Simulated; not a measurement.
**Single-point calculation of AgI**

System: AgI (P4/nmm, 4 atoms in the cell).
Method: DFT, PBEsol, plane waves, PAW, no spin polarisation.

The structure derives from an entry of the Crystallography Open Database. Figures and captions count atoms from 1; the log counts them from 0 in places.

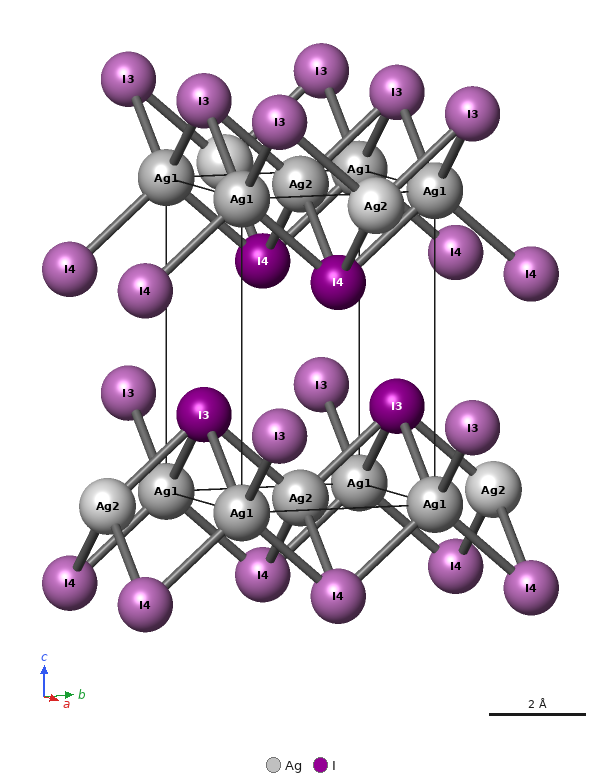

Fig. 1: The structure (ball-and-stick view of the cell of the calculation, seen slightly off an axis; neighbours outside the cell are drawn fainter; atoms are numbered from 1 in the order of the input). An atom can appear more than once, as a periodic image.

**Input file**
```yaml
crystal:
  lattice:
    - [4.3549895871, 0.0, 0.0]
    - [0.0, 4.3549895871, 0.0]
    - [0.0, 0.0, 6.6360242521]
  atoms:
    - { symbol: Ag, position: [0.0, 0.0, 0.0] }
    - { symbol: Ag, position: [0.5, 0.5, 0.0] }
    - { symbol: I, position: [0.5, 0.0, 0.2789761717] }
    - { symbol: I, position: [0.0, 0.5, 0.7210238283] }
basis:
  ecutwfc: "33.1 Ry"
  ecutrho_ratio: 4
kpoints:
  mp_grid: { grid: [8, 8, 6] }
hamiltonian:
  xc: pbesol
scf:
  occupations: { method: gaussian, width: 0.05 }
  convergence: { dr2_threshold: 1.0e-11 }
output:
  forces: true
  stress: true
  write_density: true
  write_potential: true
  elf: true
  volumetric_format: npy
```

Run on 4 threads of Arm Neoverse V2, 24 GiB of memory available, shared host.

Launched with:
```bash
dft run input.yaml --threads 4 --pin off --max-ram 9216MiB --backend cpu --events-out ev --progress --plain --runs-dir out
```

**What the program printed**
```
Engine: dft, aarch64-unknown-linux-gnu
Pseudopotentials: kind: paw
Pseudopotential: Ag, paw, valence charge 19, recommended cutoff 420 eV (normal), Ag.paw
Pseudopotential: I, paw, valence charge 17, recommended cutoff 420 eV (normal), I.paw
Functional definition: PBEsol
  exchange = pbesol_x
  correlation = pbesol_c
Crystal: 4 atoms, lattice volume = 125.858 Å³
Basis set: ecut = 450.3484423711014 eV, 2751 PW (Γ), exchange–correlation on 64×64×96 points (8 copies of the dense FFT grid, shifted against one another)
Bands: 44, of which v1, the nominal top of the filled ones, is band 36 counted from 1 (35 counted from 0)
Symmetry: 16 space group operations
Space group: P4/nmm (ITA 129), of the structure as read, at distance tolerance 5.0e-5 Å
k-points: 60 of 384
Non-local potential: Ag, projectors of the file, l = 0: 3, l = 1: 2, l = 2: 2, l = 3: 1
Non-local potential: I, projectors of the file, l = 0: 2, l = 1: 2, l = 2: 2, l = 3: 2
PAW form: soft (Blöchl's): semilocal exchange-correlation on the pseudo side does not see the compensation charge
PAW frozen core: Ag, regenerated for the run's functional, and the local potential with it (the file was generated under x = pbe(κ = 0.804, μ = 0.2195149727645171), c = pbe(β = 0.06672455060314922))
PAW frozen core: I, regenerated for the run's functional, and the local potential with it (the file was generated under x = pbe(κ = 0.804, μ = 0.2195149727645171), c = pbe(β = 0.06672455060314922))
PAW one-centre angular grid: Ag, 590 points (default); XC on 64 Gauss nodes
PAW one-centre angular grid: I, 590 points (default); XC on 64 Gauss nodes
Initial density: superposition of atomic densities (neutral atoms: chi_scale 0, normalization atom), corrected by the library's trained network
Initial wavefunctions: pseudopotential atomic-orbital guess
Functional: x = pbesol(κ = 0.804, μ = 0.12345679012345678), c = pbesol(β = 0.046)
SCF iter   1: F=—  HF=-29909.856985 eV  |F-HF|=—  |Δ(HF+E_count)|=         —  Δρ=4.52e-3  dr2=2.45e-2  ethr=1.77e-3  ⟨swp⟩=8.4  Hψ=11631  notcnv=0  defer=26
preconditioner: auto → Resta (q_TF=auto, 2.486 Å⁻¹)  ε∞=5.1  [insulator: Δε(μ)=1.295 eV  Ē_g=9.811 eV  σ=0.050 eV  W_gap=1.00  n_scr=36 (ndim 8)  ℏωp=19.9 eV  f_vac=0.186  D(μ)=0.00/eV (n_scr^D=0)  ε∞_Penn≈5.1]
SCF iter   2: F=—  HF=-29909.850678 eV  |F-HF|=—  |Δ(HF+E_count)|=   6.31e-3  Δρ=1.40e-3  dr2=3.36e-3  ethr=3.40e-5  ⟨swp⟩=2.0  Hψ=4372  notcnv=0  defer=136
SCF iter   3: F=—  HF=-29909.850389 eV  |F-HF|=—  |Δ(HF+E_count)|=   2.90e-4  Δρ=6.28e-4  dr2=6.19e-4  ethr=4.67e-6  ⟨swp⟩=2.0  Hψ=3533  notcnv=0  defer=136
SCF iter   4: F=—  HF=-29909.850546 eV  |F-HF|=—  |Δ(HF+E_count)|=   1.57e-4  Δρ=1.60e-4  dr2=5.54e-5  ethr=8.59e-7  ⟨swp⟩=2.0  Hψ=3413  notcnv=0  defer=136
SCF iter   5: F=—  HF=-29909.850638 eV  |F-HF|=—  |Δ(HF+E_count)|=   9.14e-5  Δρ=5.24e-5  dr2=6.78e-6  ethr=7.69e-8  ⟨swp⟩=2.0  Hψ=3546  notcnv=0  defer=136
SCF iter   6: F=—  HF=-29909.850651 eV  |F-HF|=—  |Δ(HF+E_count)|=   1.31e-5  Δρ=1.39e-5  dr2=3.72e-7  ethr=9.41e-9  ⟨swp⟩=2.0  Hψ=3517  notcnv=0  defer=136
SCF iter   7: F=—  HF=-29909.850652 eV  |F-HF|=—  |Δ(HF+E_count)|=   1.19e-6  Δρ=3.67e-6  dr2=2.15e-8  ethr=5.17e-10  ⟨swp⟩=2.0  Hψ=3544  notcnv=0  defer=136
SCF iter   8: F=—  HF=-29909.850652 eV  |F-HF|=—  |Δ(HF+E_count)|=   4.51e-8  Δρ=1.46e-6  dr2=2.98e-9  ethr=2.99e-11  ⟨swp⟩=2.0  Hψ=4155  notcnv=0  defer=136
SCF iter   9: F=—  HF=-29909.850652 eV  |F-HF|=—  |Δ(HF+E_count)|=   4.02e-9  Δρ=4.06e-7  dr2=2.87e-10  ethr=4.13e-12  ⟨swp⟩=2.0  Hψ=4155  notcnv=0  defer=136
SCF iter  10: F=—  HF=-29909.850652 eV  |F-HF|=—  |Δ(HF+E_count)|=  7.71e-10  Δρ=9.36e-8  dr2=1.05e-11  ethr=1.00e-12  ⟨swp⟩=2.0  Hψ=3488  notcnv=0  defer=136
SCF iter  11: F=-29909.850652 eV  HF=-29909.850652 eV  |F-HF|=3.64e-12  |Δ(HF+E_count)|=  2.18e-11  Δρ=3.80e-8  dr2=1.63e-12  ethr=1.00e-12  ⟨swp⟩=12.3  Hψ=13824  notcnv=0
SCF 1 converged in 11 iterations: F = -29909.850652 eV  dr2 = 1.63e-12
  greatest PAW one-centre occupation: 1.001 electrons in one spin orbital (limit 2), on the Ag atom at site 1 (counted from 0), in its partial waves of l = 0
```

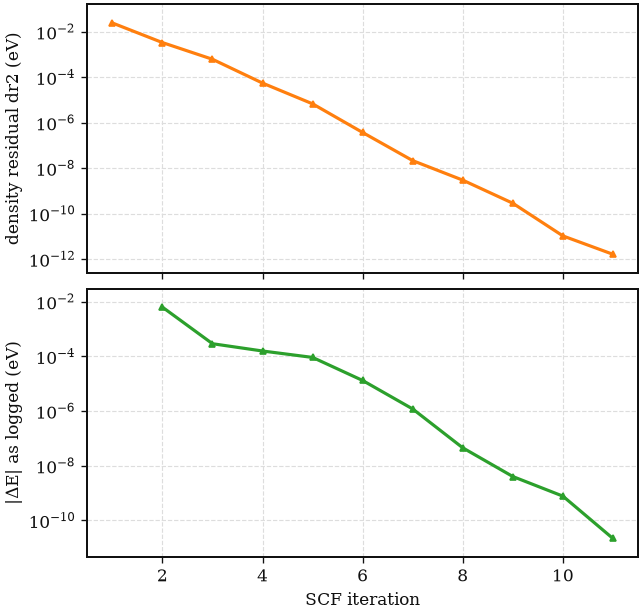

Fig. 2: Convergence of the self-consistent field: density residual dr2 and size of the energy change against the SCF iteration. The residual falls at every step.

```
SCF converged after 11 iterations
Free energy (F): -29909.850652 eV
Harris-Foulkes:  -29909.850652 eV  (|F-HF|=3.64e-12)
Internal energy: -29909.850652 eV  (E = F + TS)
E sigma→0 (E₀):  -29909.850652 eV
Fermi energy:    8.367735 eV
--- Per-component energies (eV) ---
  E_band       = -1500.772889
  E_kinetic    = 1434.165621
  E_local      = -11763.748177  (includes V_loc(G=0)·N_el)
  E_nonlocal   = -8.332997
  E_hartree    = 5610.639468
  E_xc         = -619.043250
  E_vxc        = -722.037077  (∫ρ·V_xc dr)
  E_paw        = -17146.091937  (= ΣΔE_a)
  E_vpaw       = -1662.099483  (= ΣTr[D̂ρ^β])
  E_aug_tail   = 0.000431  (compensation charges beyond the density's cutoff)
  E_ewald      = -7418.909574
  E_core_change = 1.469762  (= ΣΔE_core)
  E_smearing   = -0.000000  (= −TS)
  E_closure    = -0.000000  (closes the sum)
  Σ components = -29909.850652   (vs F -29909.850652, Δ=0.00e0)
--- Forces (eV/Å), atoms counted from 1 ---
  atom   1  Ag     0.00000000     0.00000000     0.00000000
  atom   2  Ag     0.00000000     0.00000000     0.00000000
  atom   3  I      0.00000000     0.00000000     0.00721080
  atom   4  I      0.00000000     0.00000000    -0.00721080
  max |Σ_I F_I| component: 0.00e0 eV/Å
--- Stress (GPa, compression-positive) ---
       -0.240864       0.000000       0.000000
        0.000000      -0.240864       0.000000
        0.000000       0.000000      -0.148964
  P = ⅓ Tr σ = -0.2102 GPa (-2.102 kbar)
--- Band table (eV; the first three rows and the last of 60) ---
  k-point 0: bands = ["-83.0365", "-83.0320", "-46.5971", "-46.5971", "-46.5595", "-46.5595", "-46.5540", "-46.5471", "-37.0372", "-37.0371", "-37.0237", "-37.0237", "-37.0235", "-37.0235", "-36.9758", "-36.9754", "-36.9735", "-36.9733", "-5.1839", "-4.6971", "2.5118", "3.0597", "3.2692", "3.2692", "3.3706", "4.2260", "4.2260", "4.6636", "4.6714", "5.0170", "5.5346", "6.0058", "6.0058", "6.9145", "7.7031", "7.7031", "9.0311", "11.7517", "11.7595", "13.0040", "13.0040", "13.6299", "16.2755", "16.7299"]
  k-point 1: bands = ["-83.0365", "-83.0320", "-46.5971", "-46.5971", "-46.5595", "-46.5595", "-46.5540", "-46.5471", "-37.0372", "-37.0371", "-37.0237", "-37.0237", "-37.0234", "-37.0234", "-36.9758", "-36.9755", "-36.9735", "-36.9733", "-5.1539", "-4.7327", "2.5500", "3.0271", "3.2542", "3.2542", "3.3706", "4.2407", "4.2407", "4.6735", "4.7121", "5.0170", "5.5346", "6.0656", "6.0656", "6.6997", "7.6032", "7.6032", "9.3850", "11.7709", "11.8043", "13.1406", "13.1406", "13.3877", "15.4857", "17.0944"]
  k-point 2: bands = ["-83.0365", "-83.0320", "-46.5971", "-46.5971", "-46.5595", "-46.5595", "-46.5540", "-46.5471", "-37.0372", "-37.0371", "-37.0238", "-37.0238", "-37.0234", "-37.0234", "-36.9757", "-36.9755", "-36.9735", "-36.9734", "-5.0702", "-4.8275", "2.6501", "2.9387", "3.2259", "3.2259", "3.3707", "4.2680", "4.2680", "4.6777", "4.8229", "5.0169", "5.5346", "6.2121", "6.2121", "6.3466", "7.3809", "7.3809", "10.1176", "11.7260", "11.9501", "12.9458", "13.4434", "13.4434", "14.4346", "16.4263"]
  k-point 59: bands = ["-83.0342", "-83.0342", "-46.6007", "-46.6007", "-46.5564", "-46.5564", "-46.5505", "-46.5505", "-37.0369", "-37.0369", "-37.0238", "-37.0238", "-37.0236", "-37.0236", "-36.9751", "-36.9751", "-36.9736", "-36.9736", "-4.6472", "-4.6472", "2.9904", "2.9904", "3.6979", "3.6979", "3.9134", "3.9134", "3.9731", "3.9731", "4.7632", "4.7632", "5.1176", "5.1176", "5.4480", "5.4480", "6.1585", "6.1585", "12.2007", "12.2007", "12.2408", "12.2408", "14.1463", "14.1463", "14.3319", "14.3319"]
```

**File rho_z.tsv**
```
# z_ang	rho[e/angstrom^3]
# format = dft-planar-average/11
# lattice	4.354989587	0.000000000	0.000000000
# lattice	0.000000000	4.354989587	0.000000000
# lattice	0.000000000	0.000000000	6.636024252
# sites	4
# site	47	0.000000000	0.000000000	0.000000000
# site	47	2.177494794	2.177494794	0.000000000
# site	53	2.177494794	0.000000000	1.851292641
# site	53	0.000000000	2.177494794	4.784731611
0.000000	2.014067e0
0.138251	1.887486e0
0.276501	1.555605e0
0.414752	1.133642e0
0.553002	7.437888e-1
0.691253	4.652990e-1
0.829503	3.142478e-1
0.967754	2.570780e-1
1.106004	2.502347e-1
1.244255	2.939660e-1
1.382505	4.163835e-1
1.520756	5.985015e-1
1.659006	7.709017e-1
1.797257	8.649717e-1
1.935507	8.461872e-1
2.073758	7.197078e-1
2.212008	5.289292e-1
2.350259	3.430494e-1
2.488509	2.193585e-1
2.626760	1.567633e-1
2.765010	1.181277e-1
2.903261	8.835064e-2
3.041511	6.793672e-2
3.179762	5.604314e-2
3.318012	5.224751e-2
3.456263	5.604314e-2
3.594513	6.793672e-2
3.732764	8.835064e-2
3.871014	1.181277e-1
4.009265	1.567633e-1
4.147515	2.193585e-1
4.285766	3.430494e-1
4.424016	5.289292e-1
4.562267	7.197078e-1
4.700517	8.461872e-1
4.838768	8.649717e-1
4.977018	7.709017e-1
5.115269	5.985015e-1
5.253519	4.163835e-1
5.391770	2.939660e-1
5.530020	2.502347e-1
5.668271	2.570780e-1
5.806521	3.142478e-1
5.944772	4.652990e-1
6.083022	7.437888e-1
6.221273	1.133642e0
6.359523	1.555605e0
6.497774	1.887486e0
```

**File v_z.tsv**
```
# z_ang	v_es[eV]	v_tot[eV]
# format = dft-planar-average/11
# xc	pbesol
# density_cutoff_ev	1801.3937694844055
# datasets	Ag=:simpson_from_first_knot:soft:shift=-955930	I=:simpson_from_first_knot:soft:shift=-1262790
# lattice	4.354989587	0.000000000	0.000000000
# lattice	0.000000000	4.354989587	0.000000000
# lattice	0.000000000	0.000000000	6.636024252
# sites	4
# site	47	0.000000000	0.000000000	0.000000000
# site	47	2.177494794	2.177494794	0.000000000
# site	53	2.177494794	0.000000000	1.851292641
# site	53	0.000000000	2.177494794	4.784731611
0.000000	-4.839113e-1	-1.360662e1
0.138251	-1.941627e-1	-1.318364e1
0.276501	6.395540e-1	-1.197285e1
0.414752	1.919256e0	-1.012989e1
0.553002	3.469727e0	-7.908370e0
0.691253	5.047888e0	-5.635016e0
0.829503	6.319374e0	-3.734407e0
0.967754	7.020816e0	-2.559839e0
1.106004	7.159538e0	-2.155945e0
1.244255	7.134452e0	-2.102122e0
1.382505	7.275075e0	-1.972499e0
1.520756	7.593629e0	-1.661457e0
1.659006	7.975367e0	-1.241037e0
1.797257	8.249416e0	-8.712384e-1
1.935507	8.312050e0	-6.552958e-1
2.073758	8.198571e0	-5.504307e-1
2.212008	8.077942e0	-3.639274e-1
2.350259	8.148259e0	1.086773e-1
2.488509	8.548982e0	9.576693e-1
2.626760	9.296715e0	2.148053e0
2.765010	1.024890e1	3.508118e0
2.903261	1.112584e1	4.736454e0
3.041511	1.170715e1	5.587983e0
3.179762	1.200043e1	6.048414e0
3.318012	1.209262e1	6.197482e0
3.456263	1.200043e1	6.048414e0
3.594513	1.170715e1	5.587983e0
3.732764	1.112584e1	4.736454e0
3.871014	1.024890e1	3.508118e0
4.009265	9.296715e0	2.148053e0
4.147515	8.548982e0	9.576693e-1
4.285766	8.148259e0	1.086773e-1
4.424016	8.077942e0	-3.639274e-1
4.562267	8.198571e0	-5.504307e-1
4.700517	8.312050e0	-6.552958e-1
4.838768	8.249416e0	-8.712384e-1
4.977018	7.975367e0	-1.241037e0
5.115269	7.593629e0	-1.661457e0
5.253519	7.275075e0	-1.972499e0
5.391770	7.134452e0	-2.102122e0
5.530020	7.159538e0	-2.155945e0
5.668271	7.020816e0	-2.559839e0
5.806521	6.319374e0	-3.734407e0
5.944772	5.047888e0	-5.635016e0
6.083022	3.469727e0	-7.908370e0
6.221273	1.919256e0	-1.012989e1
6.359523	6.395540e-1	-1.197285e1
6.497774	-1.941627e-1	-1.318364e1
```

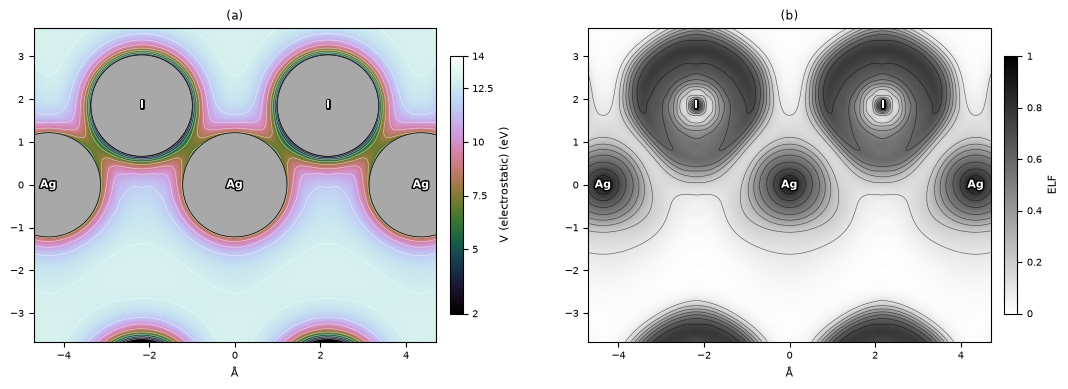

Fig. 3: (a) electrostatic potential (local pseudopotential plus Hartree) felt by an electron; (b) ELF on the (010) plane of the conventional cell. Grey discs, where drawn, cover atomic cores. Atoms in the plane: Ag and I. Ag–I (2.86 Å): the ELF peaks at about 0.65 in the valence shell of I, 1.1 Å from its nucleus, and drops to about 0.15 between the two atoms. The strong features right at Ag lie inside the PAW spheres (semicore, d or f shells) and say nothing about bonding. Outside the cores the potential energy rises away from the atoms and is highest about 2.5 Å from the nearest atoms; outside the discs it spans about 11 eV, and its zero is arbitrary. Core electrons are frozen (PAW), so the fields are smoothed inside the atomic spheres.

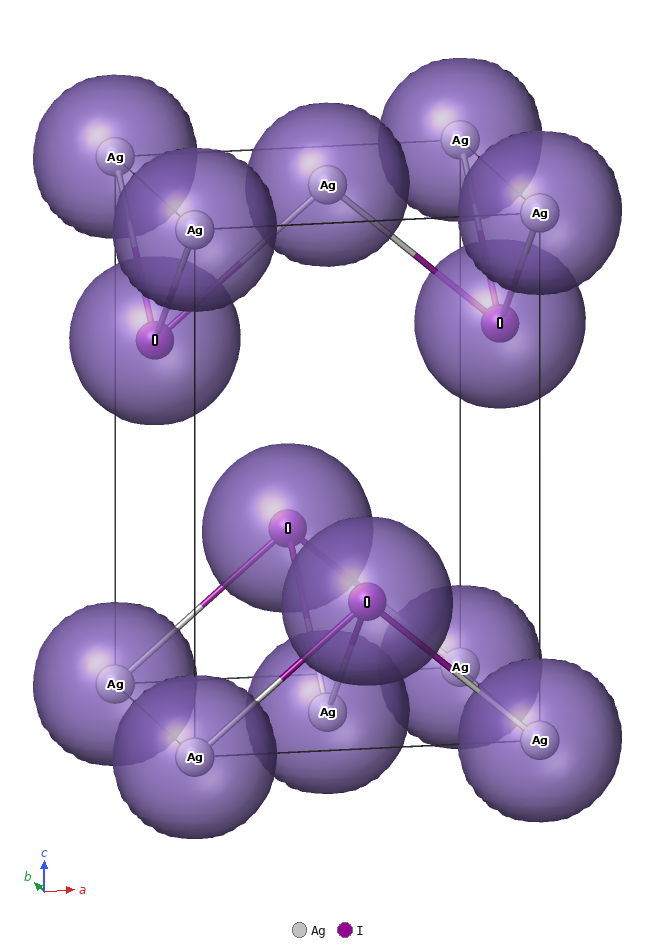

Fig. 4: Isosurface of the valence electron density at 0.6 e/Å³ (purple), seen slightly off an axis. Sticks mark near contacts. The outline is the cell set on symmetry axes. At this value the density breaks into separate islands; it holds about 80 % of the electrons treated as valence (semicore included). It is pinched off along the Ag–I (2.86 Å) contacts. On the grid the lowest density along these lines, outside the cores, is 0.3 e/Å³ (Ag–I, 2.86 Å).

**Summary**

```json
{"quantity": "outcome", "value": "converged"}
{"quantity": "space group (tolerance 0.01 Å)", "value": "P4/nmm (129)"}
{"quantity": "electrons treated", "value": "72"}
{"quantity": "free energy", "value": "−29909.8507 eV"}
{"quantity": "Fermi energy", "value": "8.368 eV"}
{"quantity": "gap on the k-point mesh", "value": "1.33 eV"}
{"quantity": "pressure", "value": "−0.21 GPa"}
{"quantity": "largest force (length of the vector)", "value": "0.007 eV/Å"}
{"quantity": "wall time", "value": "6.9 s (CPU time 26 s)"}
{"quantity": "peak memory", "value": "0.61 GiB"}
```

**Remarks**

Settings chosen away from the usual ones: scf.convergence.dr2_threshold = 1e-11, basis.ecutwfc = "33.1 Ry".
